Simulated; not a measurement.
# TaC (doublet): PBE, r2SCAN, PBE0, B3LYP, wB97M-V, B2PLYP, RPA-PBE over vertical spin and charge gaps, def2-TZVPP

How well do these functionals follow the top wave-function level for TaC (doublet) over vertical spin and charge gaps?

The runs use an electronic-structure code, Gaussian basis; def2-TZVPP, all electrons in the functionals, frozen cores in the correlation of double hybrids and RPA.

The runs, in order: PBE, r2SCAN, PBE0, B3LYP, wB97M-V, B2PLYP, RPA-PBE, at charge 0, doublet; charge 0, quartet; charge 1, singlet; charge 1, triplet.

14 further runs of the same task are left out: 9 for a known fault of the program, 5 set aside as unsound or not needed.

## 1. What is computed

The geometry is a PBE0/def2-TZVP stationary point (not a proven minimum). No spin-orbit coupling is included. Elements past krypton take def2 core potentials.

2 atoms, charge 0, spin multiplicity 2.

Atoms are counted from 1 here; the program's logs count them from 0.

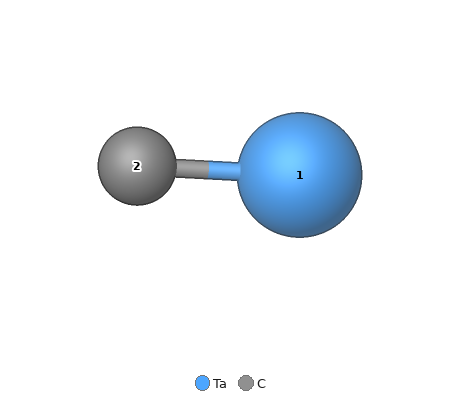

The geometry (tantalum blue, carbon grey); atoms are numbered from 1 in the order of the file.

No dispersion term is added; wB97M-V holds VV10 nonlocal correlation. B3LYP takes the VWN-RPA correlation.

The geometry shown and the zero of energy belong to the point charge 0, doublet. The yardstick, UCCSD(T), and other wave-function levels (R restricted, U unrestricted, valence and pair active spaces) come from earlier runs.

## 2. PBE, charge 0, doublet

Input file in.yaml:

```yaml
crystal:
  periodic: [false, false, false]
  atoms:
    - {symbol: Ta, position_ang: [0.000000, 0.000000, 0.000000]}
    - {symbol: C, position_ang: [0.000000, 0.000000, 1.745600]}
basis:
  gaussian: {orbitals: def2-TZVPP}
magnetization: {spin_polarized: true, initial_magnetization: 1}
hamiltonian: {xc: {name: PBE}}
output: {orbitals: {seedname: orbitals}}
```

Launch:

```sh
> dft run in.yaml --threads 1 --pin off --events-out ev --progress --plain --max-ram 4096MiB --backend cpu
```

What it wrote, shortened:

```text
Functional definition: PBE
  name "PBE"
  cite "Perdew, Burke & Ernzerhof, Phys. Rev. Lett. 77, 3865 (1996) doi:10.1103/PhysRevLett.77.3865"
  parent pbe
[...]
517 factors; their error is unknown
[...]
mean field -2581.50681391 eV, -94.8686256032 hartree, gradient 1.2e-5 eV, S^2 1.278152; 16 other end points of the search recorded, 0 dependent functions left out
reference -2581.50684580 eV, -94.8686267748 hartree; 10, 9 occupied and 77, 78 virtual orbitals, 517 factors
Total energy: -2581.50684580 eV, -94.8686267748 hartree
```

It took 19 s on 1 thread of AMD EPYC 7R13, shared host.

From the report: ⟨S²⟩ of the determinant 1.278 (pure doublet: 0.75). The determinant is far from a pure spin state, so its energy mixes those of several spin states (harmless only where they are near-degenerate, as at dissociation).

## 3. PBE, charge 0, quartet

Edit in.yaml of step 2 so:

```diff
@@ -7,3 +7,3 @@
   gaussian: {orbitals: def2-TZVPP}
-magnetization: {spin_polarized: true, initial_magnetization: 1}
+magnetization: {spin_polarized: true, initial_magnetization: 3}
 hamiltonian: {xc: {name: PBE}}
```

Launched as before.

What it wrote, shortened:

```text
Functional definition: PBE
  name "PBE"
  cite "Perdew, Burke & Ernzerhof, Phys. Rev. Lett. 77, 3865 (1996) doi:10.1103/PhysRevLett.77.3865"
  parent pbe
[...]
517 factors; their error is unknown
[...]
mean field -2581.23159978 eV, -94.8585116704 hartree, gradient 1.3e-5 eV, S^2 3.765598; 8 other end points of the search recorded, 0 dependent functions left out
reference -2581.23163748 eV, -94.8585130559 hartree; 11, 8 occupied and 76, 79 virtual orbitals, 517 factors
Total energy: -2581.23163748 eV, -94.8585130559 hartree
```

Wall time 13 s (1 thread of AMD EPYC 7R13, shared host).

From the report: ⟨S²⟩ of the determinant 3.766 (pure quartet: 3.75).

From charge 0, doublet: +26.6 kJ/mol.

## 4. PBE, charge 1, singlet

Edit in.yaml of step 3 so:

```diff
@@ -7,3 +7,4 @@
   gaussian: {orbitals: def2-TZVPP}
-magnetization: {spin_polarized: true, initial_magnetization: 3}
+total_charge: 1
+magnetization: {spin_polarized: true, initial_magnetization: 0}
 hamiltonian: {xc: {name: PBE}}
```

The command is unchanged.

What it wrote, shortened:

```text
Functional definition: PBE
  name "PBE"
  cite "Perdew, Burke & Ernzerhof, Phys. Rev. Lett. 77, 3865 (1996) doi:10.1103/PhysRevLett.77.3865"
  parent pbe
[...]
517 factors; their error is unknown
[...]
mean field -2573.59431531 eV, -94.5778466428 hartree, gradient 3.7e-6 eV, S^2 0.858331; 16 other end points of the search recorded, 0 dependent functions left out
reference -2573.59435338 eV, -94.5778480420 hartree; 9, 9 occupied and 78, 78 virtual orbitals, 517 factors
Total energy: -2573.59435338 eV, -94.5778480420 hartree
```

Run time: 21 s. Hardware: 1 thread of AMD EPYC 7R13, shared host.

From the report: ⟨S²⟩ of the determinant 0.858 (pure singlet: 0.00). The determinant is far from a pure spin state, so its energy mixes those of several spin states (harmless only where they are near-degenerate, as at dissociation).

From charge 0, doublet: +763.4 kJ/mol.

## 5. PBE, charge 1, triplet

Edit in.yaml of step 4 so:

```diff
@@ -8,3 +8,3 @@
 total_charge: 1
-magnetization: {spin_polarized: true, initial_magnetization: 0}
+magnetization: {spin_polarized: true, initial_magnetization: 2}
 hamiltonian: {xc: {name: PBE}}
```

Same command.

What it wrote, shortened:

```text
Functional definition: PBE
  name "PBE"
  cite "Perdew, Burke & Ernzerhof, Phys. Rev. Lett. 77, 3865 (1996) doi:10.1103/PhysRevLett.77.3865"
  parent pbe
[...]
517 factors; their error is unknown
[...]
mean field -2573.51829393 eV, -94.5750529087 hartree, gradient 7.0e-6 eV, S^2 2.003956; 12 other end points of the search recorded, 0 dependent functions left out
reference -2573.51833383 eV, -94.5750543750 hartree; 10, 8 occupied and 77, 79 virtual orbitals, 517 factors
Total energy: -2573.51833383 eV, -94.5750543750 hartree
```

Run time: 16 s. Hardware: 1 thread of AMD EPYC 7R13, shared host.

From the report: ⟨S²⟩ of the determinant 2.004 (pure triplet: 2.00).

From charge 0, doublet: +770.8 kJ/mol.

## 6. r2SCAN, charge 0, doublet

Input file in.yaml:

```yaml
crystal:
  periodic: [false, false, false]
  atoms:
    - {symbol: Ta, position_ang: [0.000000, 0.000000, 0.000000]}
    - {symbol: C, position_ang: [0.000000, 0.000000, 1.745600]}
basis:
  gaussian: {orbitals: def2-TZVPP}
magnetization: {spin_polarized: true, initial_magnetization: 1}
hamiltonian: {xc: {name: r2SCAN}}
output: {forces: true}
```

The command is unchanged.

What it wrote, shortened:

```text
Functional definition: r2SCAN
  name "r2SCAN"
  cite "Furness, Kaplan, Ning, Perdew & Sun, J. Phys. Chem. Lett. 11, 8208 (2020) doi:10.1021/acs.jpclett.0c02405"
  cite "Furness, Kaplan, Ning, Perdew & Sun, J. Phys. Chem. Lett. 11, 9248 (2020) doi:10.1021/acs.jpclett.0c03077"
  parent r2scan
[...]
517 factors; their error is unknown
[...]
mean field -2581.95139919 eV, -94.8849638107 hartree, gradient 4.6e-5 eV, S^2 1.557405; 19 other end points of the search recorded, 0 dependent functions left out
[...]
reference -2581.95141607 eV, -94.8849644311 hartree; 10, 9 occupied and 77, 78 virtual orbitals, 517 factors
Total energy: -2581.95141607 eV, -94.8849644311 hartree
Atom 0 at     0.000000     0.000000     0.000000 Å, force    -0.000000     0.000000    -0.615168 eV/Å
Atom 1 at     0.000000     0.000000     1.745600 Å, force     0.000000    -0.000000     0.615168 eV/Å
Dipole moment:    -0.000000     0.000000    -0.723420 e Å
```

It took 52 s on 1 thread of AMD EPYC 7R13, shared host.

From the report: ⟨S²⟩ of the determinant 1.557 (pure doublet: 0.75). The determinant is far from a pure spin state, so its energy mixes those of several spin states (harmless only where they are near-degenerate, as at dissociation).

## 7. r2SCAN, charge 0, quartet

Edit in.yaml of step 6 so:

```diff
@@ -7,4 +7,3 @@
   gaussian: {orbitals: def2-TZVPP}
-magnetization: {spin_polarized: true, initial_magnetization: 1}
+magnetization: {spin_polarized: true, initial_magnetization: 3}
 hamiltonian: {xc: {name: r2SCAN}}
-output: {forces: true}
```

Same command.

What it wrote, shortened:

```text
Functional definition: r2SCAN
  name "r2SCAN"
  cite "Furness, Kaplan, Ning, Perdew & Sun, J. Phys. Chem. Lett. 11, 8208 (2020) doi:10.1021/acs.jpclett.0c02405"
  cite "Furness, Kaplan, Ning, Perdew & Sun, J. Phys. Chem. Lett. 11, 9248 (2020) doi:10.1021/acs.jpclett.0c03077"
  parent r2scan
[...]
517 factors; their error is unknown
[...]
mean field -2581.94121346 eV, -94.8845894921 hartree, gradient 1.9e-5 eV, S^2 3.780383; 9 other end points of the search recorded, 0 dependent functions left out
reference -2581.94122921 eV, -94.8845900710 hartree; 11, 8 occupied and 76, 79 virtual orbitals, 517 factors
Total energy: -2581.94122921 eV, -94.8845900710 hartree
```

It took 25 s on 1 thread of AMD EPYC 7R13, shared host.

From the report: ⟨S²⟩ of the determinant 3.780 (pure quartet: 3.75).

From charge 0, doublet: +1.0 kJ/mol.

## 8. r2SCAN, charge 1, singlet

Edit in.yaml of step 7 so:

```diff
@@ -7,3 +7,4 @@
   gaussian: {orbitals: def2-TZVPP}
-magnetization: {spin_polarized: true, initial_magnetization: 3}
+total_charge: 1
+magnetization: {spin_polarized: true, initial_magnetization: 0}
 hamiltonian: {xc: {name: r2SCAN}}
```

Launched as before.

What it wrote, shortened:

```text
Functional definition: r2SCAN
  name "r2SCAN"
  cite "Furness, Kaplan, Ning, Perdew & Sun, J. Phys. Chem. Lett. 11, 8208 (2020) doi:10.1021/acs.jpclett.0c02405"
  cite "Furness, Kaplan, Ning, Perdew & Sun, J. Phys. Chem. Lett. 11, 9248 (2020) doi:10.1021/acs.jpclett.0c03077"
  parent r2scan
[...]
517 factors; their error is unknown
[...]
mean field -2574.09142703 eV, -94.5961151614 hartree, gradient 1.8e-5 eV, S^2 1.017469; 22 other end points of the search recorded, 0 dependent functions left out
reference -2574.09144177 eV, -94.5961157030 hartree; 9, 9 occupied and 78, 78 virtual orbitals, 517 factors
Total energy: -2574.09144177 eV, -94.5961157030 hartree
```

Run time: 51 s. Hardware: 1 thread of AMD EPYC 7R13, shared host.

From the report: ⟨S²⟩ of the determinant 1.017 (pure singlet: 0.00). The determinant is far from a pure spin state, so its energy mixes those of several spin states (harmless only where they are near-degenerate, as at dissociation).

From charge 0, doublet: +758.4 kJ/mol.

## 9. r2SCAN, charge 1, triplet

Edit in.yaml of step 8 so:

```diff
@@ -8,3 +8,4 @@
 total_charge: 1
-magnetization: {spin_polarized: true, initial_magnetization: 0}
+magnetization: {spin_polarized: true, initial_magnetization: 2}
 hamiltonian: {xc: {name: r2SCAN}}
+output: {forces: true}
```

Launched as before.

What it wrote, shortened:

```text
Functional definition: r2SCAN
  name "r2SCAN"
  cite "Furness, Kaplan, Ning, Perdew & Sun, J. Phys. Chem. Lett. 11, 8208 (2020) doi:10.1021/acs.jpclett.0c02405"
  cite "Furness, Kaplan, Ning, Perdew & Sun, J. Phys. Chem. Lett. 11, 9248 (2020) doi:10.1021/acs.jpclett.0c03077"
  parent r2scan
[...]
517 factors; their error is unknown
[...]
mean field -2574.10217246 eV, -94.5965100488 hartree, gradient 1.1e-5 eV, S^2 2.012428; 11 other end points of the search recorded, 0 dependent functions left out
[...]
reference -2574.10218789 eV, -94.5965106158 hartree; 10, 8 occupied and 77, 79 virtual orbitals, 517 factors
Total energy: -2574.10218789 eV, -94.5965106158 hartree
Atom 0 at     0.000000     0.000000     0.000000 Å, force    -0.000000     0.000000    -0.074083 eV/Å
Atom 1 at     0.000000     0.000000     1.745600 Å, force     0.000000    -0.000000     0.074083 eV/Å
Dipole moment:    -0.000000     0.000000    -0.638363 e Å
```

Wall time 20 s (1 thread of AMD EPYC 7R13, shared host).

From the report: ⟨S²⟩ of the determinant 2.012 (pure triplet: 2.00).

From charge 0, doublet: +757.3 kJ/mol.

## 10. PBE0, charge 0, doublet

Input file in.yaml:

```yaml
crystal:
  periodic: [false, false, false]
  atoms:
    - {symbol: Ta, position_ang: [0.000000, 0.000000, 0.000000]}
    - {symbol: C, position_ang: [0.000000, 0.000000, 1.745600]}
basis:
  gaussian: {orbitals: def2-TZVPP}
magnetization: {spin_polarized: true, initial_magnetization: 1}
hamiltonian: {xc: {name: PBE0}}
output: {forces: true, orbitals: {seedname: orbitals}}
```

Same command.

What it wrote, shortened:

```text
Functional definition: PBE0
  name "PBE0"
  cite "Adamo & Barone, J. Chem. Phys. 110, 6158 (1999) doi:10.1063/1.478522"
  cite "Perdew, Burke & Ernzerhof, Phys. Rev. Lett. 77, 3865 (1996) doi:10.1103/PhysRevLett.77.3865"
  parent pbe
[...]
588 factors; their error is unknown
[...]
mean field -2580.12969570 eV, -94.8180174421 hartree, gradient 1.6e-5 eV, S^2 1.328905; 13 other end points of the search recorded, 0 dependent functions left out
[...]
reference -2580.12971966 eV, -94.8180183227 hartree; 10, 9 occupied and 77, 78 virtual orbitals, 588 factors
Total energy: -2580.12971966 eV, -94.8180183227 hartree
Atom 0 at     0.000000     0.000000     0.000000 Å, force     0.000000    -0.000000     0.097397 eV/Å
Atom 1 at     0.000000     0.000000     1.745600 Å, force    -0.000000     0.000000    -0.097397 eV/Å
Dipole moment:    -0.000000     0.000000    -0.726105 e Å
```

Wall time 16 s (1 thread of AMD EPYC 7R13, shared host).

From the report: ⟨S²⟩ of the determinant 1.329 (pure doublet: 0.75). The determinant is far from a pure spin state, so its energy mixes those of several spin states (harmless only where they are near-degenerate, as at dissociation).

Orbitals, density, ELF and potential are computed afterwards from the orbital file.

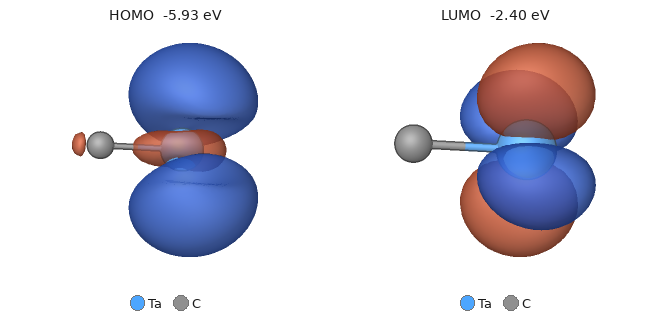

Frontier orbitals at PBE0/def2-TZVPP (alpha spin); each surface holds 70 % of the orbital's density, blue and red mark the sign.

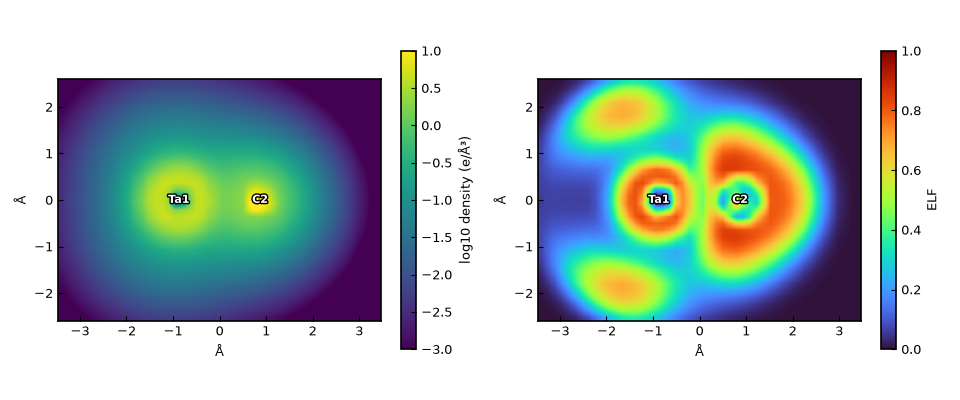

Density (left) and ELF (right) in a plane through or near 2 of the atoms.

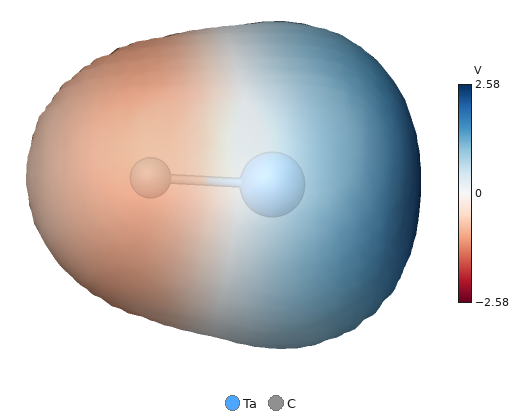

The potential that a unit positive charge feels on the 0.002 e/bohr³ surface, from -1.05 V near C2 to 2.58 V near Ta1.

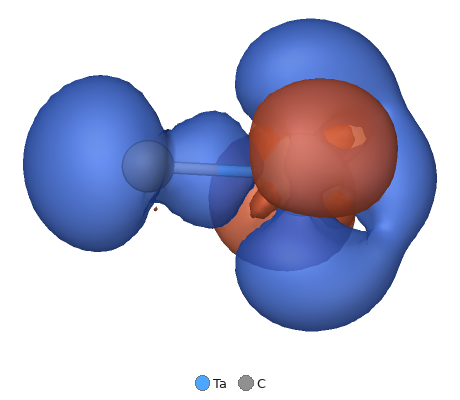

Spin density at ±0.04 e/Å³ (alpha excess blue, beta excess red).

## 11. PBE0, charge 0, quartet

Input file in.yaml:

```yaml
crystal:
  periodic: [false, false, false]
  atoms:
    - {symbol: Ta, position_ang: [0.000000, 0.000000, 0.000000]}
    - {symbol: C, position_ang: [0.000000, 0.000000, 1.745600]}
basis:
  gaussian: {orbitals: def2-TZVPP}
magnetization: {spin_polarized: true, initial_magnetization: 3}
hamiltonian: {xc: {name: PBE0}}
output: {orbitals: {seedname: orbitals}}
```

Same command.

What it wrote, shortened:

```text
Functional definition: PBE0
  name "PBE0"
  cite "Adamo & Barone, J. Chem. Phys. 110, 6158 (1999) doi:10.1063/1.478522"
  cite "Perdew, Burke & Ernzerhof, Phys. Rev. Lett. 77, 3865 (1996) doi:10.1103/PhysRevLett.77.3865"
  parent pbe
[...]
588 factors; their error is unknown
[...]
mean field -2579.96686136 eV, -94.8120333907 hartree, gradient 1.1e-5 eV, S^2 3.773683; 1 other end points of the search recorded, 0 dependent functions left out
reference -2579.96688947 eV, -94.8120344236 hartree; 11, 8 occupied and 76, 79 virtual orbitals, 588 factors
Total energy: -2579.96688947 eV, -94.8120344236 hartree
```

It took 2 s on 1 thread of AMD EPYC 7R13, shared host.

From the report: ⟨S²⟩ of the determinant 3.774 (pure quartet: 3.75).

From charge 0, doublet: +15.7 kJ/mol.

## 12. PBE0, charge 1, singlet

Edit in.yaml of step 11 so:

```diff
@@ -7,3 +7,4 @@
   gaussian: {orbitals: def2-TZVPP}
-magnetization: {spin_polarized: true, initial_magnetization: 3}
+total_charge: 1
+magnetization: {spin_polarized: true, initial_magnetization: 0}
 hamiltonian: {xc: {name: PBE0}}
```

The command is unchanged.

What it wrote, shortened:

```text
Functional definition: PBE0
  name "PBE0"
  cite "Adamo & Barone, J. Chem. Phys. 110, 6158 (1999) doi:10.1063/1.478522"
  cite "Perdew, Burke & Ernzerhof, Phys. Rev. Lett. 77, 3865 (1996) doi:10.1103/PhysRevLett.77.3865"
  parent pbe
[...]
588 factors; their error is unknown
[...]
mean field -2572.32352110 eV, -94.5311458168 hartree, gradient 5.8e-6 eV, S^2 0.914578; 9 other end points of the search recorded, 0 dependent functions left out
reference -2572.32355002 eV, -94.5311468797 hartree; 9, 9 occupied and 78, 78 virtual orbitals, 588 factors
Total energy: -2572.32355002 eV, -94.5311468797 hartree
```

Run time: 17 s. Hardware: 1 thread of AMD EPYC 7R13, shared host.

From the report: ⟨S²⟩ of the determinant 0.915 (pure singlet: 0.00). The determinant is far from a pure spin state, so its energy mixes those of several spin states (harmless only where they are near-degenerate, as at dissociation).

From charge 0, doublet: +753.2 kJ/mol.

## 13. PBE0, charge 1, triplet

Edit in.yaml of step 12 so:

```diff
@@ -8,4 +8,4 @@
 total_charge: 1
-magnetization: {spin_polarized: true, initial_magnetization: 0}
+magnetization: {spin_polarized: true, initial_magnetization: 2}
 hamiltonian: {xc: {name: PBE0}}
-output: {orbitals: {seedname: orbitals}}
+output: {forces: true, orbitals: {seedname: orbitals}}
```

Same command.

What it wrote, shortened:

```text
Functional definition: PBE0
  name "PBE0"
  cite "Adamo & Barone, J. Chem. Phys. 110, 6158 (1999) doi:10.1063/1.478522"
  cite "Perdew, Burke & Ernzerhof, Phys. Rev. Lett. 77, 3865 (1996) doi:10.1103/PhysRevLett.77.3865"
  parent pbe
[...]
588 factors; their error is unknown
[...]
mean field -2572.26599843 eV, -94.5290318979 hartree, gradient 1.9e-7 eV, S^2 2.006745; 5 other end points of the search recorded, 0 dependent functions left out
[...]
reference -2572.26602831 eV, -94.5290329960 hartree; 10, 8 occupied and 77, 79 virtual orbitals, 588 factors
Total energy: -2572.26602831 eV, -94.5290329960 hartree
Atom 0 at     0.000000     0.000000     0.000000 Å, force     0.000000    -0.000000     0.216407 eV/Å
Atom 1 at     0.000000     0.000000     1.745600 Å, force    -0.000000     0.000000    -0.216407 eV/Å
Dipole moment:    -0.000000     0.000000    -0.566875 e Å
```

Run time: 8.5 s. Hardware: 1 thread of AMD EPYC 7R13, shared host.

From the report: ⟨S²⟩ of the determinant 2.007 (pure triplet: 2.00).

From charge 0, doublet: +758.7 kJ/mol.

(Continued in part 2 of 3.)
